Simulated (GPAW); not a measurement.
**Near-edge structure at the Ni K edge of YNiC2 (Amm2)**

Aim: the near-edge shape at the Ni K edge of YNiC2 (Amm2), and what the core hole does to it.

Program: GPAW 26.7.0. Level of theory: X-ray absorption from dipole matrix elements to empty bands, plane-wave PAW LDA. Results are calculated unless marked as measured.

### 1. Starting point

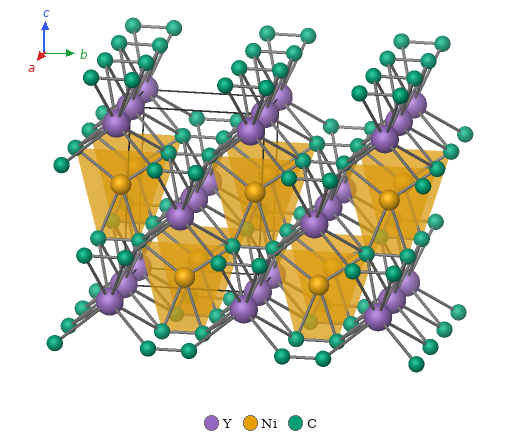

Start, viewed slightly off an axis; yttrium purple, nickel orange, carbon teal. 2×2×1 cells are drawn. This picture shows the conventional cell, with its axes. Some periodic images of atoms are drawn too.

Coordinates:

```xyz
4
Lattice="3.6105 0.0000 0.0000 0.0000 2.2428 2.9912 0.0000 -2.2428 2.9912" Properties=species:S:1:pos:R:3 pbc="T T T"
Y     0.0000    0.0000    0.0188
Ni    1.8053    0.0000    3.6698
C     1.8053   -0.6846    1.8140
C     1.8053    0.6846    1.8140
```

### 2. Ground state of the crystal

A plain self-consistent run shows whether there is a gap and which moments survive; both decide the set-up of the core-hole run.

scf.py

```python
import numpy as np
from ase import Atoms
from ase.parallel import parprint, paropen
from gpaw import GPAW, PW, FermiDirac, Mixer, MixerDif, setup_paths
from gpaw.test import gen
setup_paths.insert(0, '.')
gen('Ni', name='nch1s', xcname='LDA', corehole=(1, 0, 0), write_xml=True)
from gpaw.mpi import world
world.barrier()

atoms = Atoms('YNiC2',
    cell=[[3.61051776, 0, 0],
     [0, 2.24279581, 2.99123466],
     [0, -2.24279581, 2.99123466]],
    scaled_positions=[[0, 0.00313647, 0.00313647],
     [0.5, 0.61343209, 0.61343209],
     [0.5, 0.15059106, 0.45584038],
     [0.5, 0.45584038, 0.15059106]],
    magmoms=[0.0, 2.0, 0.0, 0.0],
    pbc=True)
atoms.calc = calc = GPAW(legacy_gpaw=True, mode=PW(430), xc='LDA', setups={1: 'nch1s'},
    kpts={'size': (7, 7, 7), 'gamma': True}, occupations=FermiDirac(0.05),
    charge=0, mixer=MixerDif(0.05, 8, 50), maxiter=150,
    convergence={'density': 0.0001}, txt='scf.txt')
energy = atoms.get_potential_energy() + calc.get_reference_energy()
ef = calc.get_fermi_level()
out = dict(energy=energy, fermi=ef, forces=atoms.get_forces().tolist(), magmoms=atoms.get_magnetic_moments().tolist())
parprint(f'all-electron energy {energy:.4f} eV, Fermi level {ef:.4f} eV')
ev = np.array([[calc.get_eigenvalues(k, s) for k in range(len(calc.get_ibz_k_points()))] for s in range(calc.get_number_of_spins())])
out['homo'], out['lumo'], out['counts'] = ev[ev < ef].max(), ev[ev > ef].min(), sorted(set((ev < ef).sum((0, 2)).tolist()))
out['filled'] = (ev[:, 0] < ef).sum(1).tolist()
import json
with paropen('out.json', 'w') as f:
    json.dump(out, f)
```

On the command line:

```
> OMP_NUM_THREADS=1 mpirun -n 2 gpaw python scf.py
```

Numbers of over 12 decimals in the logs are rounded to 6 here.

The program printed:

```text
Input parameters:
  convergence: {density: 0.0001}
  kpts: {gamma: True,
         size: (7, 7, 7)}
  maxiter: 150
  mixer: {backend: pulay,
          beta: 0.05,
          method: difference,
          nmaxold: 8,
          weight: 50}
  mode: {ecut: 430.0,
         name: pw}
  occupations: {fixmagmom: False,
                name: fermi-dirac,
                width: 0.05}
  setups: {1: nch1s}

Initialize ...

[... PAW data sets ...]

Reference energy: -135326.087369  # eV

Spin-polarized calculation.
Initial magnetic moment: 2.000000

[... convergence settings ...]
Symmetries present (total): 4
  [... symmetry matrices ...]

343 k-points: 7 x 7 x 7 Monkhorst-Pack grid
64 k-points in the irreducible part of the Brillouin zone
       k-points in crystal coordinates                weights
   0:     0.00000000    0.00000000    0.00000000          1/343
   1:     0.00000000    0.14285714   -0.14285714          2/343
   2:     0.00000000    0.14285714    0.00000000          4/343
   3:     0.00000000    0.14285714    0.14285714          2/343
   4:     0.00000000    0.28571429   -0.28571429          2/343
   5:     0.00000000    0.28571429   -0.14285714          4/343
   6:     0.00000000    0.28571429    0.00000000          4/343
   7:     0.00000000    0.28571429    0.14285714          4/343
   8:     0.00000000    0.28571429    0.28571429          2/343
   9:     0.00000000    0.42857143   -0.42857143          2/343
          ...
  63:     0.42857143    0.42857143    0.42857143          4/343

Wave functions: Plane wave expansion
  Cutoff energy: 430.000 eV
  Number of coefficients (min, max): 966, 1000
  Pulay-stress correction: 0.000000 eV/Ang^3 (de/decut=0.000000)
  Using FFTW library
  Wavefunction extrapolation:
    Improved wavefunction reuse through dual PAW basis

Occupation numbers: Fermi-Dirac:
  width: 0.0500  # eV

Eigensolver
   Davidson(niter=2)

Densities:
  Coarse grid: 18*18*18 grid
  Fine grid: 36*36*36 grid
  Total Charge: 0.000000

Density mixing:
  Method: difference
  Backend: pulay
  Linear mixing parameter: 0.05
  old densities: 8
  Width of damping distribution: 1.1
  Damping of long wavelength oscillations: 50

[... Hamiltonian set-up ...]
Number of atoms: 4
Number of atomic orbitals: 33
Number of bands in calculation: 27
Number of valence electrons: 35
Bands to converge: occupied

... initialized

Initializing position-dependent things.

Density initialized from atomic densities
Creating initial wave functions:
  27 bands from LCAO basis set

            Ni

           CC

       Y

Atomic positions and initial magnetic moments

Positions:
   0 Y      0.000000    0.000000    0.018764    ( 0.0000,  0.0000,  0.0000)
   1 Ni     1.805259   -0.000000    3.669839    ( 0.0000,  0.0000,  2.0000)
   2 C      1.805259   -0.684612    1.813979    ( 0.0000,  0.0000,  0.0000)
   3 C      1.805259    0.684612    1.813979    ( 0.0000,  0.0000,  0.0000)

Unit cell:
           periodic     x           y           z      points  spacing
  1. axis:    yes    3.610518    0.000000    0.000000    18     0.2006
  2. axis:    yes    0.000000    2.242796    2.991235    18     0.1994
  3. axis:    yes    0.000000   -2.242796    2.991235    18     0.1994

  Lengths:   3.610518   3.738665   3.738665
  Angles:   73.724343  90.000000  90.000000

Effective grid spacing dv^(1/3) = 0.2025

iter:   1   -36.804033                   +2.0032
iter:   2   -36.843606   -0.68  -1.16    +0.8637
iter:   3   -35.715463   -1.11  -1.23    +0.1538
iter:   4   -35.533342   -1.78  -1.51    +0.0986
iter:   5   -35.532428   -2.68  -1.63    +0.0126
iter:   6   -35.628217   -1.95  -1.65    +0.0029
iter:   7   -35.519081   -2.25  -1.80    -0.0022
iter:   8   -35.521721   -3.53  -2.37    -0.0003
iter:   9   -35.515261c  -3.25  -2.31    +0.0002
iter:  10   -35.513939c  -4.73  -2.84    +0.0001
iter:  11   -35.513975c  -4.48  -3.21    +0.0001
iter:  12   -35.513813c  -5.29  -3.19    +0.0000
iter:  13   -35.513808c  -6.07  -3.90    +0.0000
iter:  14   -35.513806c  -6.11  -3.89    -0.0000
iter:  15   -35.513806c  -7.35  -4.50c   -0.0000
iter:  16   -35.513806c  -7.95c -4.61c   -0.0000

Converged after 16 iterations.

Dipole moment: (-0.000000, -0.000000, -3.556408) |e|*Ang

Total magnetic moment: (0.000000, 0.000000, -0.000000)
Local magnetic moments:
   0 Y  ( 0.000000,  0.000000,  0.000000)
   1 Ni ( 0.000000,  0.000000, -0.000001)
   2 C  ( 0.000000,  0.000000, -0.000000)
   3 C  ( 0.000000,  0.000000, -0.000000)

Energy contributions relative to reference atoms: (reference = -135326.087369)

Kinetic:        +20.394904
Potential:      -18.498055
External:        +0.000000
XC:             -37.211793
Entropy (-ST):   -0.009421
Local:           -0.194151
SIC:             +0.000000
--------------------------
Free energy:    -35.518516
Extrapolated:   -35.513806

Spin contamination: 0.000001 electrons
Showing only first 2 kpts
                      Up                     Down
 Kpt  Band  Eigenvalues  Occupancy  Eigenvalues  Occupancy
  0    15      7.17699    1.00000      7.17699    1.00000
  0    16      8.01919    1.00000      8.01919    1.00000
  0    17      9.64935    0.00033      9.64935    0.00033
  0    18      9.70699    0.00010      9.70699    0.00010

  1    15      7.06032    1.00000      7.06032    1.00000
  1    16      7.72510    1.00000      7.72510    1.00000
  1    17      9.96533    0.00000      9.96533    0.00000
  1    18     10.61354    0.00000     10.61354    0.00000

Fermi level: 9.24841

No gap
No difference between direct/indirect transitions

Forces in eV/Ang:
  0 Y     0.00000    0.00000    0.02501
  1 Ni    0.00000    0.00000    0.09758
  2 C     0.00000    0.03152   -0.06394
  3 C    -0.00000   -0.03152   -0.06394
Scalar-relativistic atomic LDA calculation for Ni (Nickel, Z=28)
Core hole in 1s state (1s occupation: 2.0)
600 radial gridpoints.
|------------------------------------------------|
|------------------------------------------------|
[... the atom generator's iteration count ...]

Energy contributions:
-------------------------
Kinetic:    +1537.751258
XC:           -60.699976
Potential:  -2994.820198
-------------------------
Total:      -1517.768916

state      eigenvalue         ekin         rmax
-----------------------------------------------
1s^2.0 :  -301.035028   388.934024        0.035
2s^2.0 :   -35.997604    72.392377        0.205
2p^6.0 :   -31.023259    70.728959        0.165
3s^2.0 :    -4.059448    15.962886        0.640
3p^6.0 :    -2.618967    14.035345        0.646
3d^8.0 :    -0.335915     8.991402        0.627
4s^2.0 :    -0.215280     1.327822        2.220
4p^0.0 :    -0.049170     0.563687        3.144
-----------------------------------------------
(units: Bohr and Hartree)

Generating PAW setup
Kinetic energy of the core from tauc = 1391.507298
Cutoffs:
rc(s)=2.200
rc(p)=2.280
rc(d)=2.150
rc(vbar)=2.220
rc(comp)=2.180
rc(nct)=2.280

Kinetic energy of the core states: 1378.952329
Charge: 0.0
Core electrons: 12.0
Valence electrons: 16.0
Pseudo-core charge: 0.043714
Shape function alpha=2.104
Pseudo-electron charge 4.284307
state    eigenvalue         norm
--------------------------------
4s(2) :    -0.215280     1.060160
*s    :     0.784720
3p(6) :    -2.618967     0.052480
4p(0) :    -0.049170     1.003908
3d(8) :    -0.335915     0.225674
*d    :     0.664085
--------------------------------

Diagonalizing with gridspacing h=0.050

state   all-electron     PAW
-------------------------------
4s:      -0.215280    -0.215531
3p:      -2.618967    -2.619713
3d:      -0.335915    -0.336667
*f:                    0.071842
-------------------------------
all-electron energy -135361.6012 eV, Fermi level 9.2484 eV
```

It took 74 s on 2 MPI ranks of Arm Neoverse N1, shared host; peak memory 0.24 GiB.

The mesh shows no gap, so the system is treated as a metal and the core electron is put at the Fermi level (neutral cell).

### 3. Spectrum without a core hole, Ni atom 2

This cheap baseline ignores the attraction of the hole: it shows the absorber's empty states as they are in the ground state. The data set with a hole of occupation 0 only carries the core orbital.

The absorber has 2 C at 1.93 Å and 2 C at 1.98 Å (4-fold, site symmetry mm2).

xas.py

```python
import numpy as np
from ase import Atoms
from ase.parallel import parprint, paropen
from gpaw import GPAW, PW, FermiDirac, Mixer, MixerDif, setup_paths
from gpaw.test import gen
setup_paths.insert(0, '.')
gen('Ni', name='nch1s', xcname='LDA', corehole=(1, 0, 0), write_xml=True)
from gpaw.mpi import world
world.barrier()

atoms = Atoms('YNiC2',
    cell=[[3.61051776, 0, 0],
     [0, 2.24279581, 2.99123466],
     [0, -2.24279581, 2.99123466]],
    scaled_positions=[[0, 0.00313647, 0.00313647],
     [0.5, 0.61343209, 0.61343209],
     [0.5, 0.15059106, 0.45584038],
     [0.5, 0.45584038, 0.15059106]],
    magmoms=[0.0, 2.0, 0.0, 0.0],
    pbc=True)
atoms.calc = calc = GPAW(legacy_gpaw=True, mode=PW(430), xc='LDA', setups={1: 'nch1s'},
    kpts={'size': (9, 10, 10), 'gamma': True}, occupations=FermiDirac(0.1),
    charge=0, mixer=MixerDif(0.05, 8, 50), maxiter=150,
    convergence={'density': 0.0001}, txt='scf.txt')
energy = atoms.get_potential_energy() + calc.get_reference_energy()
ef = calc.get_fermi_level()
out = dict(energy=energy, fermi=ef, forces=atoms.get_forces().tolist(), magmoms=atoms.get_magnetic_moments().tolist())
parprint(f'all-electron energy {energy:.4f} eV, Fermi level {ef:.4f} eV')
ev = np.array([[calc.get_eigenvalues(k, s) for k in range(len(calc.get_ibz_k_points()))] for s in range(calc.get_number_of_spins())])
out['homo'], out['lumo'], out['counts'] = ev[ev < ef].max(), ev[ev > ef].min(), sorted(set((ev < ef).sum((0, 2)).tolist()))
out['filled'] = (ev[:, 0] < ef).sum(1).tolist()

from ase.units import Ha
from gpaw.xas import dipole_matrix_elements
nb = int(calc.get_number_of_electrons() / 2) + 42
top = nb
nscf = calc.fixed_density(kpts={'size': (5, 5, 5), 'gamma': True},
    convergence={'eigenstates': 1.0}, txt='nscf.txt')
nscf.diagonalize_full_hamiltonian(nbands=nb)
cell = atoms.cell.array
ops = [cell.T @ U.T @ np.linalg.inv(cell.T) for U in nscf.wfs.kd.symmetry.op_scc]
E = np.arange(-25, 34, 0.1)
fwhm = np.interp(E, [4, 25], [1.44, 3.5])
Y, X, zero, highest = 0, 0, 1e9, 1e9
for spin in range(nscf.get_number_of_spins()):
    wfs = nscf.wfs
    A = dipole_matrix_elements(wfs.setups[1])
    eps = np.zeros((wfs.kd.nibzkpts, nb))
    d = np.zeros((3, A.shape[1], wfs.kd.nibzkpts, nb), complex)
    for kpt in wfs.kpt_u:
        if kpt.s == spin and 1 in kpt.P_ani:
            eps[kpt.k] = kpt.eps_n * Ha
            d[:, :, kpt.k] = (kpt.weight * wfs.nspins / 2) ** 0.5 * np.inner(A, kpt.P_ani[1])
    world.sum(eps)
    world.sum(d)
    T = np.einsum('amkn,bmkn->abkn', d, d.conj()).real
    T = sum(np.einsum('ai,ijkn,bj->abkn', R, T, R) for R in ops) / len(ops)
    empty = eps > ef
    zero, highest = min(zero, eps[empty].min()), min(highest, eps[:, top - 1].min())
    lines = [(eps, T, empty)] if spin == 0 else lines + [(eps, T, empty)]
for eps, T, empty in lines:
    f = np.einsum('aakn->akn', T).reshape(3, -1)
    x = eps.ravel() - zero
    w = np.interp(x, E, fwhm) / 2.35482
    g = np.exp(-0.5 * ((E[:, None] - x) / w) ** 2) / (w * (2 * np.pi) ** 0.5)
    Y = Y + (f * empty.ravel()) @ g.T
    X = X + (f * ~empty.ravel()) @ g.T
out.update(E=E.round(2).tolist(), xas=Y.tolist(), xes=X.tolist(), zero=zero, valid=highest - zero, nk=len(eps), nb=nb)
for i in range(0, len(E), 10):
    parprint(f'{E[i]:7.2f}', *(f'{v:10.3e}' for v in Y[:, i]))
import json
with paropen('out.json', 'w') as f:
    json.dump(out, f)
```

On the command line:

```
> OMP_NUM_THREADS=1 mpirun -n 2 gpaw python xas.py
```

The program printed:

```text
Input parameters:
  convergence: {density: 0.0001}
  kpts: {gamma: True,
         size: (9, 10, 10)}
  maxiter: 150
  mixer: {backend: pulay,
          beta: 0.05,
          method: difference,
          nmaxold: 8,
          weight: 50}
  mode: {ecut: 430.0,
         name: pw}
  occupations: {fixmagmom: False,
                name: fermi-dirac,
                width: 0.1}
  setups: {1: nch1s}

Initialize ...

[...]
4s:      -0.215280    -0.215531
3p:      -2.618967    -2.619713
3d:      -0.335915    -0.336667
*f:                    0.071842
-------------------------------
all-electron energy -135361.5964 eV, Fermi level 9.2354 eV
 -25.00 5.876e-254 1.426e-254 4.781e-254
 -24.00 3.362e-244 8.332e-245 2.638e-244
 -23.00 1.228e-234 3.130e-235 9.280e-235
 -22.00 2.864e-225 7.579e-226 2.085e-225
[...]
32.00  3.794e-07  4.997e-07  4.158e-07
  33.00  3.379e-07  5.366e-07  3.899e-07
[key lines of the parts left out:]
Converged after 16 iterations.
Dipole moment: (-0.000000, -0.000000, -3.558818) |e|*Ang
Free energy:    -35.530298
Fermi level: 9.23538
```

Run time: 4.7 min. Hardware: 2 MPI ranks; peak memory 0.43 GiB; 9.5 min of CPU time.

The Ni K spectrum, Ni atom 2, no core hole (energy from the lowest empty level; intensity scaled to a mean of 1 over the first 20 eV; polarised curves are means over the symmetry-equivalent atoms):

| E (eV) | isotropic | ε ∥ x | ε ∥ y | ε ∥ z |
| --- | --- | --- | --- | --- |
| -2.0 | 0.00 | 0.00 | 0.00 | 0.00 |
| -0.5 | 0.12 | 0.25 | 0.06 | 0.04 |
| 1.0 | 0.40 | 0.73 | 0.31 | 0.17 |
| 2.5 | 0.36 | 0.53 | 0.36 | 0.17 |
| 4.0 | 0.35 | 0.48 | 0.30 | 0.28 |
| 5.5 | 0.58 | 1.05 | 0.28 | 0.41 |
| 7.0 | 0.42 | 0.88 | 0.16 | 0.22 |
| 8.5 | 0.62 | 1.29 | 0.08 | 0.47 |
| 10.0 | 1.15 | 2.48 | 0.27 | 0.71 |
| 11.5 | 1.49 | 2.26 | 0.81 | 1.40 |
| 13.0 | 1.41 | 1.35 | 1.58 | 1.30 |
| 14.5 | 1.44 | 1.08 | 2.10 | 1.15 |
| 16.0 | 1.77 | 1.00 | 2.74 | 1.58 |
| 17.5 | 1.64 | 0.85 | 2.30 | 1.75 |
| 19.0 | 1.43 | 0.75 | 1.62 | 1.91 |
| 20.5 | 1.41 | 1.02 | 1.22 | 1.99 |
| 22.0 | 1.41 | 1.23 | 1.09 | 1.91 |
| 23.5 | 1.57 | 1.40 | 1.33 | 1.97 |
| 25.0 | 1.59 | 1.52 | 1.40 | 1.84 |
| 26.5 | 1.49 | 1.46 | 1.34 | 1.68 |
| 28.0 | 1.40 | 1.46 | 1.19 | 1.54 |
| 29.5 | 1.36 | 1.48 | 1.16 | 1.45 |
| 31.0 | 1.42 | 1.39 | 1.44 | 1.43 |

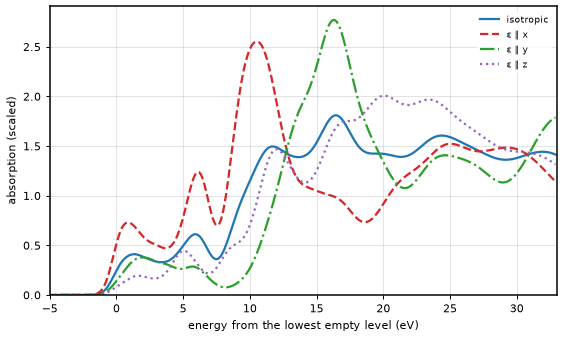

The Ni K edge, Ni atom 2, no core hole: main maxima at 11.7, 16.4 and 24.4 eV.

Main maxima below 30 eV (height): 1.3 eV (0.41), 5.9 eV (0.61), 11.7 eV (1.50), 16.4 eV (1.81) and 24.4 eV (1.61). A K edge sees empty p states. The first eV above the zero hold little dipole weight, as the lowest empty bands are of d character; the main edge, of 4p character, rises through 0.6 near 8 eV above the zero.

The same matrix elements for filled bands give the Ni K emission of Ni atom 2 (ground-state approximation; energy from the lowest empty level, largest value 1):

| E (eV) | emission |
| --- | --- |
| -24.0 | 0.00 |
| -22.5 | 0.03 |
| -21.0 | 0.00 |
| -19.5 | 0.00 |
| -18.0 | 0.00 |
| -16.5 | 0.03 |
| -15.0 | 0.35 |
| -13.5 | 0.01 |
| -12.0 | 0.00 |
| -10.5 | 0.01 |
| -9.0 | 0.38 |
| -7.5 | 0.40 |
| -6.0 | 0.97 |
| -4.5 | 0.59 |
| -3.0 | 0.93 |
| -1.5 | 0.79 |
| 0.0 | 0.28 |
| 1.5 | 0.00 |
| 3.0 | 0.00 |

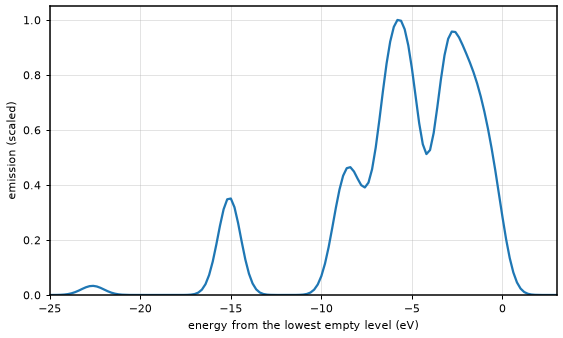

X-ray emission from the filled bands.

Emission maxima: -15.0 eV (0.35), -8.4 eV (0.46), -5.8 eV (1.00) and -2.8 eV (0.96).

### 4. Supercell without a hole, the energy reference

The photon energy needs a difference of total energies, so the cell and mesh of the coming hole run are first run without a hole.

Edit scf.py of step 2 so:

```diff
@@ -10,14 +10,26 @@
 
-atoms = Atoms('YNiC2',
-    cell=[[3.61051776, 0, 0],
-     [0, 2.24279581, 2.99123466],
-     [0, -2.24279581, 2.99123466]],
-    scaled_positions=[[0, 0.00313647, 0.00313647],
-     [0.5, 0.61343209, 0.61343209],
-     [0.5, 0.15059106, 0.45584038],
-     [0.5, 0.45584038, 0.15059106]],
-    magmoms=[0.0, 2.0, 0.0, 0.0],
+atoms = Atoms('Y4Ni4C8',
+    cell=[[-3.61051776, 4.48559162, 0],
+     [3.61051776, 4.48559162, 0],
+     [0, 0, -5.98246932]],
+    scaled_positions=[[0, 0, 0.99686353],
+     [0.25, 0.25, 0.49686353],
+     [0.5, 0.5, 0.99686353],
+     [0.75, 0.75, 0.49686353],
+     [0.75, 0.25, 0.38656791],
+     [0, 0.5, 0.88656791],
+     [0.25, 0.75, 0.38656791],
+     [0.5, 0, 0.88656791],
+     [0.67368767, 0.17368767, 0.69678428],
+     [0.92368767, 0.42368767, 0.19678428],
+     [0.17368767, 0.67368767, 0.69678428],
+     [0.42368767, 0.92368767, 0.19678428],
+     [0.82631233, 0.32631233, 0.69678428],
+     [0.07631233, 0.57631233, 0.19678428],
+     [0.32631233, 0.82631233, 0.69678428],
+     [0.57631233, 0.07631233, 0.19678428]],
+    magmoms=[0.0, 0.0, 0.0, 0.0, 2.0, 2.0, 2.0, 2.0, 0.0, 0.0, 0.0, 0.0, 0.0, 0.0, 0.0, 0.0],
     pbc=True)
-atoms.calc = calc = GPAW(legacy_gpaw=True, mode=PW(430), xc='LDA', setups={1: 'nch1s'},
-    kpts={'size': (7, 7, 7), 'gamma': True}, occupations=FermiDirac(0.05),
+atoms.calc = calc = GPAW(legacy_gpaw=True, mode=PW(430), xc='LDA', setups={4: 'nch1s'},
+    kpts={'size': (3, 3, 3), 'gamma': True}, occupations=FermiDirac(0.1),
     charge=0, mixer=MixerDif(0.05, 8, 50), maxiter=150,
```

On the command line:

```
> OMP_NUM_THREADS=1 mpirun -n 2 gpaw python scf.py
```

The program printed:

```text
Input parameters:
  convergence: {density: 0.0001}
  kpts: {gamma: True,
         size: (3, 3, 3)}
  maxiter: 150
  mixer: {backend: pulay,
          beta: 0.05,
          method: difference,
          nmaxold: 8,
          weight: 50}
  mode: {ecut: 430.0,
         name: pw}
  occupations: {fixmagmom: False,
                name: fermi-dirac,
                width: 0.1}
  setups: {4: nch1s}

Initialize ...

[...]
*s    :     0.784720
3p(6) :    -2.618967     0.052480
4p(0) :    -0.049170     1.003908
3d(8) :    -0.335915     0.225674
*d    :     0.664085
--------------------------------

Diagonalizing with gridspacing h=0.050

state   all-electron     PAW
-------------------------------
4s:      -0.215280    -0.215531
3p:      -2.618967    -2.619713
3d:      -0.335915    -0.336667
*f:                    0.071842
-------------------------------
all-electron energy -541446.4367 eV, Fermi level 9.2240 eV
[key lines of the parts left out:]
Converged after 19 iterations.
Dipole moment: (0.000000, -0.000000, -7.785518) |e|*Ang
Free energy:   -142.169101
Fermi level: 9.22401
```

Elapsed: 4 min, on 2 MPI ranks; peak memory 0.45 GiB; 8 min of CPU time.

Reference energy: -541446.437 eV with the cores included.

[end of part 1 of 3]

[Banner, clock and machine lines of the logs are left out without a mark of their own.]

[Logs are printed without paths, hosts, clocks, repeated set-up lines and the standing remarks that a program may print on its own settings, such as how far it seeks lower states.]

[Hosts, paths, dates, database ids (printed as entryN), source tags and the programs' standing remarks are cut or masked in the printed files.]

[Lists of maxima count a maximum above −3 eV only where it reaches 4 % of the highest in the window and stands out from its surroundings by 2 % of it (1.5 % where it reaches 55 %); shoulders and weaker maxima are passed over, and of the rest the first, up to two pre-edge ones and the few strongest are named.]
